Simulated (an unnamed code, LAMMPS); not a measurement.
## Glassy 60SiO2-40Na2O (mol %) (195 atoms): geometry optimisation

How does glassy 60SiO2-40Na2O (mol %) (195 atoms) relax, and what do bonds, charges and levels look like afterwards?

Calculated with the unnamed code; Kohn-Sham DFT, PBE, PAW (set soft_2), plane waves.

### 1. Starting point

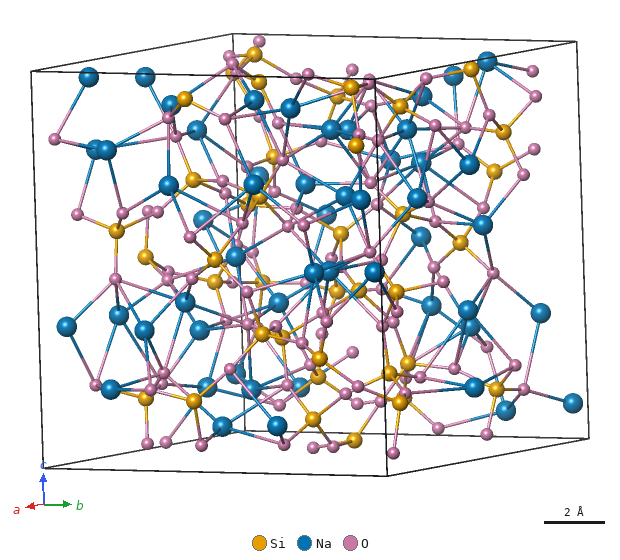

The cell as given, slightly off an axis (silicon orange, sodium blue, oxygen pink). Some periodic images of atoms are drawn too.

The cell holds 195 atoms: 39 Si, 52 Na and 104 O. Cell: a = 13.299 Å, b = 13.299 Å, c = 13.299 Å, α = 90.0°, β = 90.0°, γ = 90.0°. 195 atoms (39 Si, 52 Na, 104 O) placed at random at 2.79 g/cm³, melted at 4000 K for 10 ps at fixed volume with the Morse and Coulomb pair potential with partial charges (Pedone, Malavasi, Menziani, Cormack and Segre, J. Phys. Chem. B 110, 11780 (2006)). Quenched from 4000 K to 300 K at 20 K/ps and fixed volume, held 5 ps.

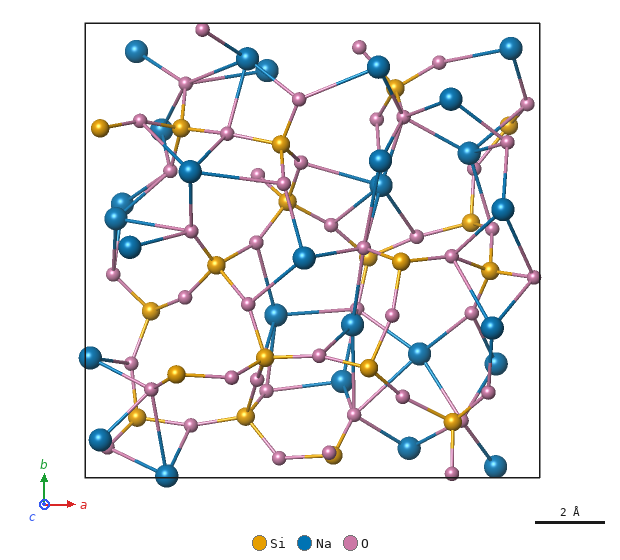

A slice 6 Å thick through the middle of the cell.

What the set-up can't give: The quench rate of 20 K/ps is many orders above laboratory rates, so the cell is likely richer in defects and strain than a real sample. The network of bonds at the start is that of the classical potential that made the cell. Sampling is at Γ alone, for a cell whose shortest periodic width is 13 Å.

### 2. Single point at the start

A single point comes first, to see the forces before anything moves.

Input file input.yaml:

```yaml
crystal:
  lattice:
    - [13.2989, 0.0, 0.0]
    - [0.0, 13.2989, 0.0]
    - [0.0, 0.0, 13.2989]
  atoms:
    - { symbol: Si, position: [0.42628, 0.9427, 0.96951] }
    - { symbol: Si, position: [0.84905, 0.56085, 0.33456] }
    - { symbol: Si, position: [0.28891, 0.46726, 0.53254] }
    - { symbol: Si, position: [0.69544, 0.47517, 0.66532] }
    [... 185 atom lines left out ...]
    - { symbol: O, position: [0.49166, 0.41446, 0.82983] }
    - { symbol: O, position: [0.51226, 0.81733, 0.19972] }
    - { symbol: O, position: [0.88441, 0.32748, 0.87809] }
    - { symbol: O, position: [0.31277, 0.75711, 0.57151] }
    - { symbol: O, position: [0.25976, 0.33375, 0.91766] }
    - { symbol: O, position: [0.47508, 0.69345, 0.48866] }
kpoints:
  mp_grid: { grid: [1, 1, 1] }
hamiltonian:
  xc: pbe
scf:
  occupations: { method: fixed }
output:
  forces: true
  stress: true
  populations: true
  dos:
    method: { smearing: { sigma: 0.15 } }
    de: 0.1
    projected: { site_lists: { Na: [Na], O: [O], Si: [Si] } }
  eigenvalues: true
```

On the command line:

```bash
$ dft run input.yaml --threads 4 --pin off --max-ram 8192MiB --backend cpu --events-out ev --progress --plain --runs-dir out
```

The job ended after 1.9 min (4 threads of Arm Neoverse V1, shared host; peak memory 4.3 GiB; 7.4 min of CPU time).

The run gave:

```
free energy                                      : -161275.4544 eV
free energy per atom                             : -827.0536 eV/atom
SCF cycles                                       : 10
pressure                                         : 10.83 GPa
r.m.s. force component                           : 1.345 eV/Å
longest force                                    : 5.392 eV/Å
Fermi energy                                     : 5.097 eV
gap (highest filled to lowest empty level) : 2.729 eV
spilling of the projection                       : 0.008835
```

The r.m.s. force component of 1.3 eV/Å and the pressure of 11 GPa set the starting point.

Neighbours are counted within 2.88 Å (O-Na), 2.12 Å (O-Si).

Length of the force by element and coordination:

| element | coordination | atoms | mean length of the force (eV/Å) | spread | least | most |
| --- | --- | --- | --- | --- | --- | --- |
| Na | all | 52 | 0.922 | 0.398 | 0.130 | 1.87 |
| Na | 4 | 19 | 0.987 | 0.389 | 0.130 | 1.66 |
| Na | 5 | 24 | 0.858 | 0.422 | 0.232 | 1.87 |
| Na | 6 | 7 | 0.924 | 0.234 | 0.599 | 1.28 |
| Na | 7 | 2 | 1.07 | 0.497 | 0.569 | 1.56 |
| O | all | 104 | 2.23 | 1.22 | 0.223 | 5.39 |
| O | 2 | 12 | 1.49 | 0.719 | 0.223 | 2.69 |
| O | 3 | 30 | 1.81 | 0.956 | 0.309 | 5.11 |
| O | 4 | 26 | 2.37 | 0.952 | 0.625 | 4.66 |
| O | 5 | 26 | 2.86 | 1.51 | 0.567 | 5.39 |
| O | 6 | 10 | 2.34 | 1.24 | 0.675 | 4.78 |
| Si | all | 39 | 2.77 | 0.974 | 0.885 | 5.29 |

### 3. Cell and atoms relaxed

The cell is relaxed with the atoms, since the starting lattice needn't suit this functional.

input.yaml, the sections that differ from step 2:

```yaml
output:
  forces: true
relax:
  f_tol: 0.03
  max_steps: 140
  cell: {}
# crystal, kpoints, hamiltonian, scf: as in step 2
```

Run time: 62 min. Hardware: 4 threads; peak memory 4.2 GiB.

The walk was cut short by its limit. What follows describes the steps that were made.

Relaxation path (22 of 61):

| step | energy less that of the first step (eV) | largest force component (eV/Å) | pressure (GPa) | volume (Å³) |
| --- | --- | --- | --- | --- |
| 1 | 0.0000 | 4.6598 | 10.83 | 2352.05 |
| 4 | -20.2722 | 0.4778 | -0.29 | 2497.23 |
| 7 | -21.8712 | 0.3406 | -0.06 | 2524.25 |
| 10 | -22.7430 | 0.1459 | -0.01 | 2551.61 |
| 12 | -22.9942 | 0.3753 | -0.04 | 2565.61 |
| 15 | -23.3454 | 0.1300 | 0.00 | 2576.81 |
| 18 | -23.7553 | 0.3565 | -0.02 | 2583.21 |
| 21 | -24.2054 | 0.1933 | -0.01 | 2583.80 |
| 24 | -24.3020 | 0.1074 | 0.01 | 2585.56 |
| 27 | -24.3535 | 0.0639 | 0.00 | 2587.55 |
| 30 | -24.3984 | 0.0620 | -0.03 | 2590.53 |
| 32 | -24.4394 | 0.1422 | -0.03 | 2590.63 |
| 35 | -24.5427 | 0.1515 | -0.02 | 2588.11 |
| 38 | -24.6290 | 0.2359 | 0.01 | 2589.54 |
| 41 | -24.6584 | 0.0665 | -0.04 | 2592.80 |
| 44 | -24.6691 | 0.0821 | 0.01 | 2594.83 |
| 47 | -24.6797 | 0.0594 | 0.02 | 2596.66 |
| 50 | -24.6858 | 0.0216 | 0.00 | 2598.61 |
| 52 | -26.0638 | 0.1136 | 0.02 | 2642.51 |
| 55 | -26.0411 | 0.0683 | -0.08 | 2670.88 |
| 58 | -26.1344 | 0.1263 | 0.02 | 2671.63 |
| 61 | -26.3232 | 0.1420 | -0.04 | 2675.58 |

Relaxation steps 40, 45, 47 were tried and not accepted.

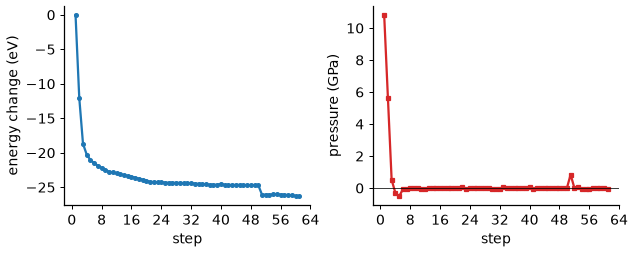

Energy and pressure along the relaxation.

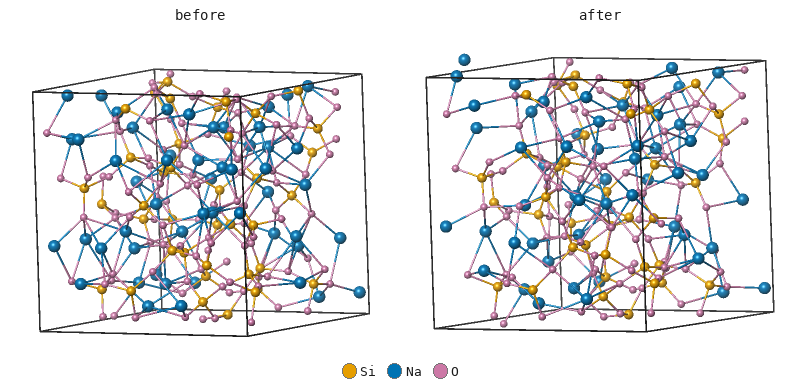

The structure before and after the relaxation, drawn at the same scale. Bonds to atoms that aren't drawn are left out.

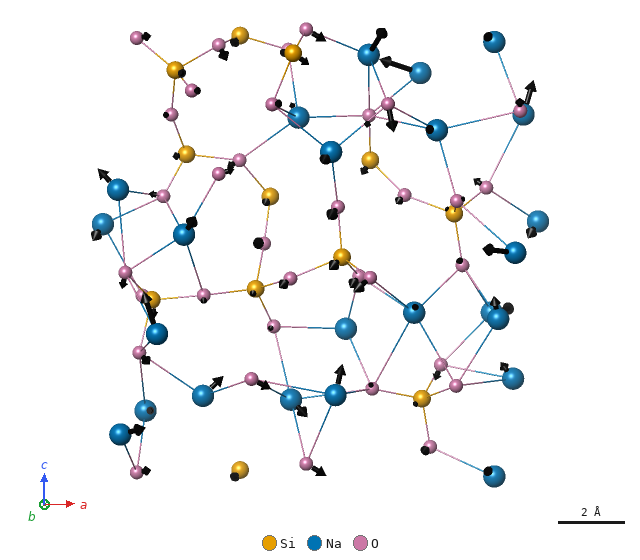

Displacements in the relaxation, scaled, measured against the changing cell; the longest in the cell stands for 2.25 Å. Drawn is a slice 4 Å thick, seen along the normal of the ac plane. Bonds to atoms that aren't drawn are left out.

```
     cell as run  before   after   change
           a (Å)  13.299  14.050   +5.6 %
           b (Å)  13.299  13.638   +2.5 %
           c (Å)  13.299  13.974   +5.1 %
           α (°)   90.00   89.06   -1.0 %
           β (°)   90.00   88.13   -2.1 %
           γ (°)   90.00   89.36   -0.7 %
volume (Å³/atom)   12.06   13.72  +13.8 %
```

The atoms that moved most (Å, as changes of fractional coordinates times the final cell):

```csv
atom,dx,dy,dz,length
Na49,0.554,-1.774,1.275,2.253
Na80,1.079,0.830,1.614,2.112
Na45,-1.756,-0.922,0.661,2.091
Na79,0.975,1.717,0.047,1.975
Na72,-1.410,-1.210,0.274,1.878
Na91,-0.573,-0.324,1.744,1.864
Na83,1.665,-0.427,0.378,1.760
Na43,1.210,0.994,-0.531,1.654
```

The relaxation changed the energy by -135 meV/atom, and atoms moved by 0.76 Å r.m.s., 2.3 Å at most.

### 4. Local order after relaxation

Bonds before and after, by the cutoffs listed below:

```
pair  bonds before  bonds after  mean before (Å)  mean after (Å)  spread before (Å)  spread after (Å)
O-Na           273          250            2.472           2.453              0.231             0.204
O-Si           156          156            1.610           1.652              0.058             0.043
```

Density 2.45 g/cm³, 13.72 Å³ an atom.

g(r), total and by pair (bins of 0.2 Å):

```
r (Å)  total   O-O  O-Na   O-Si  Na-Na  Na-Si  Si-Si
 1.50   0.39  0.00  0.00   1.80   0.00   0.00   0.00
 1.70   2.80  0.00  0.00  13.11   0.00   0.00   0.00
 1.90   0.02  0.00  0.00   0.08   0.00   0.00   0.00
 2.10   0.17  0.00  0.59   0.00   0.00   0.00   0.00
 2.30   1.15  0.00  4.04   0.00   0.00   0.00   0.00
 2.50   0.76  0.36  2.29   0.00   0.12   0.00   0.00
 2.70   1.96  5.82  0.90   0.00   0.53   0.07   0.00
 2.90   0.56  0.29  0.56   0.00   1.41   1.84   0.65
 3.10   0.95  0.51  0.63   0.11   2.07   2.65   4.48
 3.30   0.97  0.72  0.52   0.41   2.25   2.66   2.25
 3.50   1.00  1.06  0.74   0.91   1.41   1.77   0.00
 3.70   1.02  0.86  0.73   1.52   0.98   1.55   0.00
 3.90   0.97  0.91  0.81   1.38   0.88   1.17   0.09
 4.10   1.03  0.87  1.11   1.59   0.70   0.34   1.01
 4.30   1.15  0.80  1.21   2.01   0.86   0.56   0.68
 4.50   1.03  0.77  1.50   0.90   0.94   0.85   0.89
 4.70   0.92  0.91  1.23   0.84   0.53   0.47   1.06
 4.90   1.06  1.31  1.17   0.85   0.82   0.61   1.23
 5.10   1.10  1.43  0.96   0.94   0.87   0.89   1.45
 5.30   0.96  1.19  0.85   0.74   1.12   0.84   1.35
 5.50   0.87  0.84  0.82   0.79   1.15   1.01   0.97
 5.70   0.92  0.92  0.87   0.97   0.78   1.07   0.95
 5.90   1.02  0.98  0.85   0.93   1.18   1.48   1.41
 6.10   1.00  1.00  0.90   0.89   1.28   1.37   0.79
 6.30   1.00  0.86  0.92   1.17   1.15   1.15   1.02
 6.50   1.08  1.08  1.10   1.17   1.15   1.02   0.59
 6.70   0.97  0.93  0.99   1.04   0.97   0.88   0.93
```

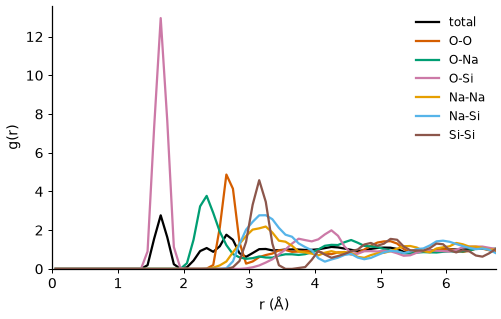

Pair distribution functions, lightly smoothed.

Bonds by pair of elements; cutoffs follow the first minimum of g(r), held within bounds set by covalent radii, and pairs that aren't listed don't count as bonded:

| pair A-B | cutoff (Å) | bonds | mean length (Å) | spread (Å) | shortest (Å) | B about A | A about B |
| --- | --- | --- | --- | --- | --- | --- | --- |
| O-Na | 2.98 | 250 | 2.45 | 0.204 | 2.11 | 2.40 | 4.81 |
| O-Si | 2.12 | 156 | 1.65 | 0.043 | 1.55 | 1.5 | 4 |

How many atoms have how many bonded neighbours:

| element | mean | 2 | 3 | 4 | 5 | 6 |
| --- | --- | --- | --- | --- | --- | --- |
| Na | 4.81 | 0 | 3 | 18 | 17 | 14 |
| O | 3.90 | 4 | 30 | 46 | 20 | 4 |
| Si | 4 | 0 | 0 | 39 | 0 | 0 |

Bond angles (no mean is given where the spread exceeds 20°):

```
  angle  count  mean (°)  spread (°)
 O-Na-O    497         -           -
Na-O-Si    323         -           -
Na-O-Na    255         -           -
 O-Si-O    234       109           5
Si-O-Si     52       142        11.6
```

Oxygen atoms by the number of network formers (Si, P, Ge, B, Al, As, Ga) bound to them:

```csv
network formers bound to O,O atoms,per cent
0,0,0
1,52,50
2,52,50
```

Network units: each former by its oxygen neighbours and how many of them bridge to another former:

```
former  O neighbours  bridging O  atoms
    Si             4           1      2
    Si             4           2     15
    Si             4           3     16
    Si             4           4      6
```

Bond length by coordination (bonds to H left out):

```
element  coordination  atoms  mean bond length (Å)
     Na             3      3                  2.26
     Na             4     18                  2.39
     Na             5     17                  2.47
     Na             6     14                  2.51
      O             2      4                  1.65
      O             3     30                  1.97
      O             4     46                  2.15
      O             5     20                  2.28
      O             6      4                  2.38
```

Rings of the network by King's shortest-path rule, up to 12 atoms, one path for each pair of neighbours; H, halogens, alkali and alkaline-earth atoms are left out, and the last column divides by all other atoms, bonded or not:

```
ring size (atoms)  rings  per network atom
                8      1             0.007
               10      2             0.014
               12      4             0.028
```

First main peaks of g(r), for some of the pairs, lie near 2.7 Å (O-O), 2.3 Å (O-Na), 1.6 Å (O-Si), 3.3 Å (Na-Na), 3.2 Å (Na-Si) and 3.2 Å (Si-Si). By these cutoffs 35 % of Na atoms have 4, 44 % of O atoms have 4 and all Si atoms have 4 bonded neighbours. 50 % of the oxygens bridge two formers (Si) and 50 % are non-bridging. The commonest Si unit has 4 oxygens, 3 of them shared with other formers (16 of 39 atoms). Rings of 12 atoms are the most common (57 % of those counted); sizes run from 8 to 12, where the search stops.

### 5. Outcome

* energy change in the relaxation: -135 meV/atom
* r.m.s. displacement: 0.755 Å
* largest displacement: 2.253 Å
* wall time of the 2 DFT runs: 64 min

In words: Relaxation lowers the energy by 135 meV/atom and moves atoms by 0.76 Å r.m.s. Displacements are taken in the final cell, so they leave out its strain. By the final cutoffs 81 of 429 bonded pairs parted and 58 joined. The relaxation stopped at its limit, so this isn't yet a minimum. The cell grew by 13.8 % in volume. From the first step to the last the energy fell by 26.323 eV, and the largest move was 2.25 Å (Na49). The relaxation was not finished: the largest force component stood at 0.14 eV/Å. The O-Si bonds change most in mean length: from 1.610 Å (spread 0.058) to 1.652 Å (spread 0.043). By these cutoffs 35 % of Na atoms have 4, 44 % of O atoms have 4 and all Si atoms have 4 bonded neighbours. 50 % of the oxygens bridge two formers (Si) and 50 % are non-bridging.

**Limits.** The force components of 1.3 eV/Å r.m.s. hold both thermal displacement and the mismatch between the potential that made the cell and DFT. The network of bonds at the start is that of the classical potential that made the cell; in DFT 81 of its 429 bonded pairs passed out of the cutoffs and 58 came within them. The pressure of 11 GPa is that of one thermal frame at a volume set beforehand, without the kinetic term.

[Logs are printed without paths, hosts, clocks, repeated set-up lines and the standing remarks that a program may print on its own settings, such as how far it seeks lower states.]

[Hosts, paths, dates, database ids (printed as entryN), source tags and the programs' standing remarks are cut or masked in the printed files.]
